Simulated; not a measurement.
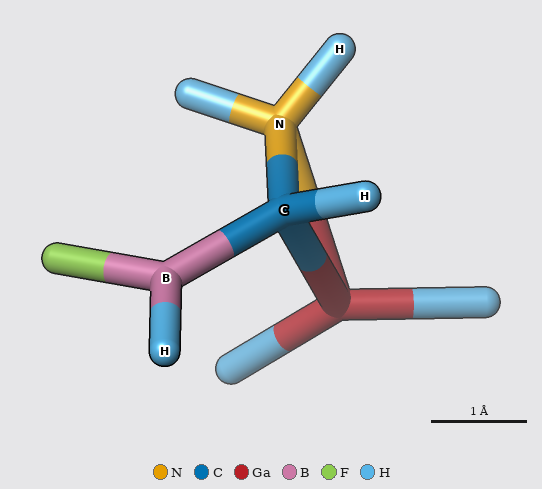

Figure 1. The structure (stick view, seen at a tilt). Sticks mark near contacts.

**CH₆BFGaN (charge +4): single-point calculation**

- system: CH₆BFGaN, charge +4
- method: RKS B3LYP-d3bjatm/def2-TZVP

Some settings of this run were made unusual or wrong on purpose. The geometry comes from this level: PBE0-D4/def2-TZVP.

Output
```
Functional definition: B3LYP
  name "B3LYP"
  cite "Stephens, Devlin, Chabalowski & Frisch, J. Phys. Chem. 98, 11623 (1994) doi:10.1021/j100096a001"
  cite "Becke, Phys. Rev. A 38, 3098 (1988) doi:10.1103/PhysRevA.38.3098"
  cite "Lee, Yang & Parr, Phys. Rev. B 37, 785 (1988) doi:10.1103/PhysRevB.37.785"
  cite "Vosko, Wilk & Nusair, Can. J. Phys. 58, 1200 (1980) doi:10.1139/p80-159"
  parameter a0 = 0.2
  parameter ax = 0.72
  parameter ac = 0.81
  exchange = (1 - a0 - ax)*slater_x + ax*b88_x + a0*exact_x
  correlation = (1 - ac)*vwn_rpa_c + ac*lyp_c
1327 factors; their error is unknown
mean field evaluation 1: about -58230.5479 eV, gradient 1.9e2 eV
mean field evaluation 2: about -57301.6600 eV, gradient 4.6e2 eV
mean field evaluation 4: about -58163.0031 eV, gradient 2.1e2 eV
mean field evaluation 8: about -58313.0529 eV, gradient 3.7e1 eV
mean field evaluation 16: about -58324.9323 eV, gradient 1.4e-1 eV
mean field -58325.07251896 eV, -2143.4068809175 hartree, gradient 2.0e-5 eV, S^2 0.000000; 0 other end points of the search recorded, 0 dependent functions left out
the calculation of the forces begins
reference -58325.07275705 eV, -2143.4068896672 hartree; 30, 30 occupied and 178, 178 virtual orbitals, 1327 factors
Total energy: -58325.46669187 eV, -2143.4213665049 hartree
Atom 0 at    -0.693576     0.966672     0.321968 Å, force    -0.353808    -6.662695     2.955817 eV/Å
Atom 1 at    -0.144273    -0.372291     0.641882 Å, force    -4.282171     6.419020     2.762904 eV/Å
Atom 2 at     1.246868     0.743996    -0.384604 Å, force     2.968881     1.872407    -1.291377 eV/Å
Atom 3 at    -0.425908    -1.528424    -0.258246 Å, force    -4.591199    -2.107542    -7.193143 eV/Å
Atom 4 at    -1.177214    -1.331110    -1.363226 Å, force     1.927321    -0.864432     2.939630 eV/Å
Atom 5 at    -0.925040     1.525143     1.130078 Å, force     0.147375     1.785934     1.624711 eV/Å
Atom 6 at    -1.476708     0.921814    -0.317516 Å, force    -0.974003     0.694353    -2.119080 eV/Å
Atom 7 at     0.164028    -0.487871     1.673328 Å, force     1.195803    -0.085795     1.208064 eV/Å
Atom 8 at     2.206416     1.528468     0.559789 Å, force     2.359528     1.680071     1.292634 eV/Å
Atom 9 at     1.208997     0.658790    -1.935565 Å, force     0.795997    -0.205355    -2.875194 eV/Å
Atom 10 at     0.016402    -2.625177    -0.067887 Å, force     0.806275    -2.525966     0.695033 eV/Å
Dipole moment:    -0.167171    -0.153516     0.922859 e Å
```

This output came from the following input.

Input
```yaml
crystal:
  periodic: [false, false, false]
  atoms:
    - {symbol: N, position_ang: [-0.693576, 0.966672, 0.321968]}
    - {symbol: C, position_ang: [-0.144273, -0.372291, 0.641882]}
    - {symbol: Ga, position_ang: [1.246868, 0.743996, -0.384604]}
    - {symbol: B, position_ang: [-0.425908, -1.528424, -0.258246]}
    - {symbol: F, position_ang: [-1.177214, -1.331110, -1.363226]}
    - {symbol: H, position_ang: [-0.925040, 1.525143, 1.130078]}
    - {symbol: H, position_ang: [-1.476708, 0.921814, -0.317516]}
    - {symbol: H, position_ang: [0.164028, -0.487871, 1.673328]}
    - {symbol: H, position_ang: [2.206416, 1.528468, 0.559789]}
    - {symbol: H, position_ang: [1.208997, 0.658790, -1.935565]}
    - {symbol: H, position_ang: [0.016402, -2.625177, -0.067887]}
basis:
  gaussian: {orbitals: def2-TZVP}
total_charge: 4
hamiltonian: {xc: {name: B3LYP}, dispersion: d3bjatm}
output: {forces: true}
```

Launch command:
```bash
dft run in.yaml --threads 4 --pin off --events-out ev --progress --plain --max-ram 10444MiB
```

What the run reported

- outcome: converged
- total energy: −58325.4667 eV
- mean-field energy: −58325.0728 eV
- dispersion energy: −0.3939 eV
- SCF solution under orbital rotations: stable
- largest force (length of the vector): 8.790 eV/Å
- hardware: 4 threads of AMD EPYC, 23 GiB of memory available, shared host
- wall time: 4.4 s (CPU time 16 s)
- peak memory: 0.59 GiB

A setting was made wrong on purpose: charge. The program still converged, but the numbers can't be taken as results for the intended system.
